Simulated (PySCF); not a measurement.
# methyl isopropyl ketone (C5H10O): electronic excitations at several levels of theory, part 2 of 2

PySCF 2.14.0. Atoms count from 0. Earlier steps stand in the parts before.

## (6) Excited states and response: PBE0/def2-SVPD

Job settings and geometry (Å):

```
{"job": {"kind": "uv", "xc": "PBE0", "basis": "def2-SVPD", "ip": true}, "charge": 0, "multiplicity": 1}
C      2.086081     0.406762     0.250280
C      0.953575    -0.509611    -0.148430
O      1.156307    -1.514162    -0.787785
C     -0.454204    -0.114475     0.287650
C     -1.430892    -1.258434     0.072138
C     -0.899478     1.157402    -0.441387
H      3.037218    -0.022005    -0.088188
H      2.105181     0.544469     1.342839
H      1.956850     1.404878    -0.195592
H     -0.395101     0.122640     1.366522
H     -1.512833    -1.499806    -0.997893
H     -2.430450    -0.992851     0.447658
H     -1.096274    -2.172010     0.583564
H     -0.915125     0.994671    -1.530960
H     -1.917645     1.437326    -0.131739
H     -0.243211     2.015212    -0.233439
```

With the program's defaults for keys left out, this is: TDDFT PBE0/def2-SVPD, vertical, gas phase, core orbitals frozen in the response.

The log of the run:

```text
coarse grid: 12720 points
cycle   1  E = -271.1009689055  dE =  4.945e-01  |g| = 7.737e-01  |ddm| = 5.295e+00
cycle   2  E = -270.7394942410  dE =  3.615e-01  |g| = 1.560e+00  |ddm| = 2.938e+00
cycle   3  E = -271.2246223600  dE = -4.851e-01  |g| = 1.700e-01  |ddm| = 2.317e+00
cycle   4  E = -271.2313005227  dE = -6.678e-03  |g| = 5.133e-02  |ddm| = 2.820e-01
cycle   5  E = -271.2319134230  dE = -6.129e-04  |g| = 9.301e-03  |ddm| = 8.515e-02
cycle   6  E = -271.2319316502  dE = -1.823e-05  |g| = 3.354e-03  |ddm| = 2.043e-02
cycle   7  E = -271.2319341801  dE = -2.530e-06  |g| = 7.341e-04  |ddm| = 5.993e-03
final grid: 120968 points
cycle   8  E = -271.2780466581  dE = -2.821e-05  |g| = 1.158e-02  |ddm| = 1.314e-01
cycle   9  E = -271.2779841386  dE =  6.252e-05  |g| = 2.120e-02  |ddm| = 3.722e-02
cycle  10  E = -271.2780746835  dE = -9.054e-05  |g| = 2.582e-03  |ddm| = 2.420e-02
cycle  11  E = -271.2780761387  dE = -1.455e-06  |g| = 1.547e-04  |ddm| = 3.179e-03
cycle  12  E = -271.2780761439  dE = -5.220e-09  |g| = 7.954e-05  |ddm| = 6.258e-04
cycle  13  E = -271.2780761455  dE = -1.562e-09  |g| = 2.082e-05  |ddm| = 1.881e-04
cycle  14  E = -271.2780761456  dE = -1.146e-10  |g| = 2.986e-06  |ddm| = 4.656e-05
converged SCF energy = -271.2780761456

Static polarisability (au): isotropic 64.788, principal 55.704 67.814 70.845

Singlet excitations
state   eV       nm        f      main configurations
  1   4.4136    280.9   0.00009   H->L 0.98
  2   6.6250    187.1   0.01144   H->L+1 0.97
  3   7.5297    164.7   0.02141   H->L+2 0.95
  4   7.6166    162.8   0.00170   H->L+3 0.97
  5   7.7820    159.3   0.00581   H-1->L 0.61, H-2->L 0.36
  6   7.8131    158.7   0.03355   H->L+4 0.94
  7   7.9944    155.1   0.00773   H-3->L 0.44, H-4->L 0.20, H-2->L 0.19
  8   8.0653    153.7   0.03276   H-3->L 0.38, H-2->L 0.37, H-1->L 0.20
  9   8.5349    145.3   0.00287   H->L+5 0.83, H->L+6 0.10
 10   8.7249    142.1   0.00855   H->L+6 0.79, H->L+5 0.10

Triplet excitations (Tamm-Dancoff, eV): 3.8044 5.9889 6.5365 7.4186
Vertical ionisation energy (delta-SCF) = 9.3008 eV
```

It took 55 s on 1 thread of Arm Neoverse V1, shared host; peak memory 0.83 GiB.

Key values: HOMO -7.18 eV, LUMO -0.46 eV; lowest singlet 4.41 eV.

## (7) Ultraviolet spectrum: BHandHLYP/def2-SVPD

The job, as its differences from that of step 6:

```diff
@@ -1,2 +1,2 @@
-{"job": {"kind": "uv", "xc": "PBE0", "basis": "def2-SVPD", "ip": true}, "charge": 0, "multiplicity": 1}
+{"job": {"kind": "uv", "xc": "BHandHLYP", "basis": "def2-SVPD", "ip": true}, "charge": 0, "multiplicity": 1}
 C      2.086081     0.406762     0.250280
```

Method: TDDFT BHandHLYP/def2-SVPD, vertical, gas phase, core orbitals frozen in the response.

The log of the run:

```text
coarse grid: 12720 points
cycle   1  E = -271.2634089832  dE =  6.548e-01  |g| = 7.523e-01  |ddm| = 5.279e+00
cycle   2  E = -271.1273886528  dE =  1.360e-01  |g| = 1.173e+00  |ddm| = 2.118e+00
cycle   3  E = -271.3879538738  dE = -2.606e-01  |g| = 7.496e-02  |ddm| = 1.452e+00
cycle   4  E = -271.3891427327  dE = -1.189e-03  |g| = 4.098e-02  |ddm| = 1.662e-01
cycle   5  E = -271.3895795581  dE = -4.368e-04  |g| = 5.270e-03  |ddm| = 7.554e-02
cycle   6  E = -271.3895879380  dE = -8.380e-06  |g| = 2.383e-03  |ddm| = 1.413e-02
final grid: 120968 points
cycle   7  E = -271.4281995352  dE = -2.154e-05  |g| = 3.811e-03  |ddm| = 7.932e-02
cycle   8  E = -271.4281985872  dE =  9.480e-07  |g| = 4.656e-03  |ddm| = 1.314e-02
cycle   9  E = -271.4282031439  dE = -4.557e-06  |g| = 6.342e-04  |ddm| = 5.892e-03
cycle  10  E = -271.4282032286  dE = -8.466e-08  |g| = 2.123e-04  |ddm| = 9.491e-04
cycle  11  E = -271.4282032394  dE = -1.080e-08  |g| = 3.772e-05  |ddm| = 4.064e-04
cycle  12  E = -271.4282032399  dE = -5.340e-10  |g| = 1.685e-05  |ddm| = 9.542e-05
converged SCF energy = -271.4282032399

Static polarisability (au): isotropic 62.899, principal 54.566 66.016 68.115

Singlet excitations
state   eV       nm        f      main configurations
  1   4.6377    267.3   0.00008   H->L 0.75, H->L+1 0.17
  2   7.4737    165.9   0.01420   H->L+1 0.75, H->L 0.16
  3   8.4646    146.5   0.02801   H->L+2 0.79
  4   8.5402    145.2   0.00236   H->L+3 0.76, H->L+4 0.10
  5   8.6318    143.6   0.05375   H->L+4 0.62, H-4->L 0.09, H->L+3 0.09
  6   8.7231    142.1   0.01043   H-2->L 0.18, H-4->L 0.17, H-1->L 0.17
  7   8.8269    140.5   0.00003   H-2->L 0.39, H-4->L 0.28
  8   9.0205    137.4   0.12101   H-1->L 0.61, H-2->L 0.15
  9   9.4199    131.6   0.00310   H->L+5 0.49, H->L+6 0.23, H-3->L 0.09
 10   9.5325    130.1   0.13085   H-3->L 0.47, H->L+5 0.10, H-4->L 0.09

Triplet excitations (Tamm-Dancoff, eV): 4.0639 5.9259 7.3630 8.0540
Vertical ionisation energy (delta-SCF) = 9.3220 eV
```

It took 55 s on 1 thread of Arm Neoverse V1, shared host; peak memory 0.86 GiB.

In short: HOMO -8.73 eV, LUMO 0.72 eV; lowest singlet 4.64 eV.

## (8) Excited states and response: CAM-B3LYP/def2-SVPD

The job, as its differences from that of step 7:

```diff
@@ -1,2 +1,2 @@
-{"job": {"kind": "uv", "xc": "BHandHLYP", "basis": "def2-SVPD", "ip": true}, "charge": 0, "multiplicity": 1}
+{"job": {"kind": "uv", "xc": "CAM-B3LYP", "basis": "def2-SVPD", "ip": true}, "charge": 0, "multiplicity": 1}
 C      2.086081     0.406762     0.250280
```

Level: TDDFT CAM-B3LYP/def2-SVPD, vertical, gas phase, core orbitals frozen in the response.

The log of the run:

```text
coarse grid: 12720 points
cycle   1  E = -271.2557942678  dE =  6.553e-01  |g| = 8.025e-01  |ddm| = 5.649e+00
cycle   2  E = -271.0327336419  dE =  2.231e-01  |g| = 1.388e+00  |ddm| = 2.281e+00
cycle   3  E = -271.3924264220  dE = -3.597e-01  |g| = 8.620e-02  |ddm| = 1.594e+00
cycle   4  E = -271.3939916334  dE = -1.565e-03  |g| = 4.318e-02  |ddm| = 1.941e-01
cycle   5  E = -271.3944483529  dE = -4.567e-04  |g| = 6.135e-03  |ddm| = 7.560e-02
cycle   6  E = -271.3944582304  dE = -9.877e-06  |g| = 2.542e-03  |ddm| = 1.708e-02
final grid: 120968 points
cycle   7  E = -271.4542732753  dE = -3.305e-05  |g| = 4.799e-03  |ddm| = 8.252e-02
cycle   8  E = -271.4542704959  dE =  2.779e-06  |g| = 6.332e-03  |ddm| = 1.588e-02
cycle   9  E = -271.4542786077  dE = -8.112e-06  |g| = 9.493e-04  |ddm| = 7.346e-03
cycle  10  E = -271.4542787861  dE = -1.784e-07  |g| = 1.999e-04  |ddm| = 1.261e-03
cycle  11  E = -271.4542787958  dE = -9.685e-09  |g| = 3.849e-05  |ddm| = 4.482e-04
cycle  12  E = -271.4542787963  dE = -5.118e-10  |g| = 1.439e-05  |ddm| = 9.529e-05
converged SCF energy = -271.4542787963

Static polarisability (au): isotropic 64.359, principal 55.702 67.468 69.906

Singlet excitations
state   eV       nm        f      main configurations
  1   4.4501    278.6   0.00007   H->L 0.89
  2   6.9787    177.7   0.01529   H->L+1 0.83
  3   8.0079    154.8   0.00860   H->L+2 0.71, H->L+4 0.18
  4   8.0762    153.5   0.00382   H->L+3 0.81
  5   8.1861    151.5   0.05754   H->L+4 0.61, H->L+2 0.16
  6   8.2378    150.5   0.00465   H-2->L 0.47, H-1->L 0.42
  7   8.3516    148.5   0.00312   H-3->L 0.56, H-4->L 0.20
  8   8.5469    145.1   0.06154   H-1->L 0.44, H-2->L 0.37
  9   8.9226    139.0   0.00208   H->L+5 0.41, H->L+6 0.37
 10   9.1024    136.2   0.02380   H->L+8 0.71, H->L+7 0.10, H->L+6 0.09

Triplet excitations (Tamm-Dancoff, eV): 3.8824 6.0765 6.8726 7.7477
Vertical ionisation energy (delta-SCF) = 9.4851 eV
```

It took 62 s on 1 thread of Arm Neoverse V1, shared host; peak memory 0.92 GiB.

Key values: HOMO -8.65 eV, LUMO 0.71 eV; lowest singlet 4.45 eV.

## (9) Comparing the runs: electronic excitations

Excitations and ground-state properties, with basis size and wall time:

| run | lowest singlet (eV) | brightest (eV) | f | gap (eV) | α (Å³) | μ (D) | functions | time |
| --- | --- | --- | --- | --- | --- | --- | --- | --- |
| LDA/def2-SVPD | 4.16 | 6.80 | 0.025 | 3.89 | 10.17 | 2.96 | 203 | 76 s |
| PBE/def2-SVPD | 4.20 | 6.71 | 0.025 | 3.97 | 10.02 | 2.87 | 203 | 1.8 min |
| B3LYP/def2-SVPD | 4.38 | 7.53 | 0.028 | 6.21 | 9.69 | 2.98 | 203 | 53 s |
| PBE0/def2-SVPD | 4.41 | 7.81 | 0.034 | 6.72 | 9.60 | 2.98 | 203 | 55 s |
| BHandHLYP/def2-SVPD | 4.64 | 9.53 | 0.131 | 9.45 | 9.32 | 3.11 | 203 | 55 s |
| CAM-B3LYP/def2-SVPD | 4.45 | 8.55 | 0.062 | 9.36 | 9.54 | 3.05 | 203 | 62 s |

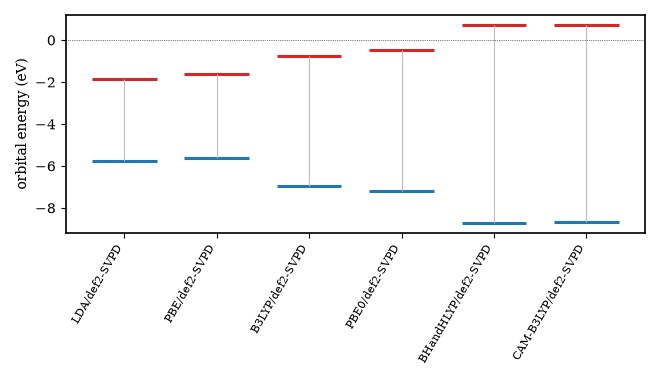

HOMO (blue) and LUMO (red) run by run.

Measured dipole: 2.77 D (unstated (gas or solution; conformer average); Muller, Mokrushina, Arlt, J. Chem. Eng. Data 57 (2012) 1231, supporting information).

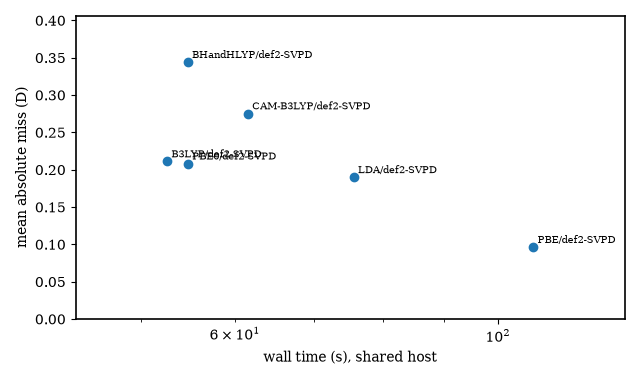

Cost against miss for the measured dipole.

## (10) Outcome

The summary covers parts 1 to 2.

| quantity | value |
| --- | --- |
| point group | C1 |
| rotational constants (main isotopes) | 4.73, 3.01, 2.14 GHz |
| lowest singlet (LDA/def2-SVPD) | 4.16 eV (298 nm), f = 0.000 |
| brightest single state of those computed | state 7, 6.80 eV, f = 0.025 |
| lowest triplet | 3.66 eV |
| vertical ionisation energy (ΔSCF) | 9.30 eV |
| vertical electron affinity (ΔSCF) | -1.28 eV (unbound: the value hangs on the basis) |
| range of the lowest singlet | 4.16 to 4.64 eV |

**Reading.** Single values in the summary come from the first run of each kind that ended normally (LDA/def2-SVPD), which need not be the best level. Over 5 steps the energy fell by 0.056 eV; of the close pairs, C1–O2 changed most, 1.231 to 1.208 Å. The lowest singlet, at 4.16 eV, is HOMO→LUMO 1.00 and is dark; of the 10 states computed, the strongest absorption comes from state 7 at 6.80 eV. The lowest triplet lies 0.50 eV below the lowest singlet (triplets in Tamm-Dancoff, singlets in full TDDFT). ΔSCF puts the ionisation energy at 9.30 eV, 3.55 eV above −ε(HOMO). The dipole moment, 2.96 D, compares with 2.77 D measured (one conformer here). The lowest singlet runs from 4.16 eV (LDA/def2-SVPD) to 4.64 eV (BHandHLYP/def2-SVPD), while the orbital gap spans 3.89 to 9.45 eV: the excitation energy moves far less from run to run than the orbital gap does. The lowest state need not be the same one in every run. The runs solved for a few states only, so the brightest column depends on that window. For the measured dipole, PBE/def2-SVPD misses least (0.10 D, 1.8 min) and BHandHLYP/def2-SVPD most (0.34 D, 55 s); the quickest, B3LYP/def2-SVPD, misses by 0.21 D in 53 s. One molecule ranks no method: errors cancel, and vibration and temperature are missing from all runs.
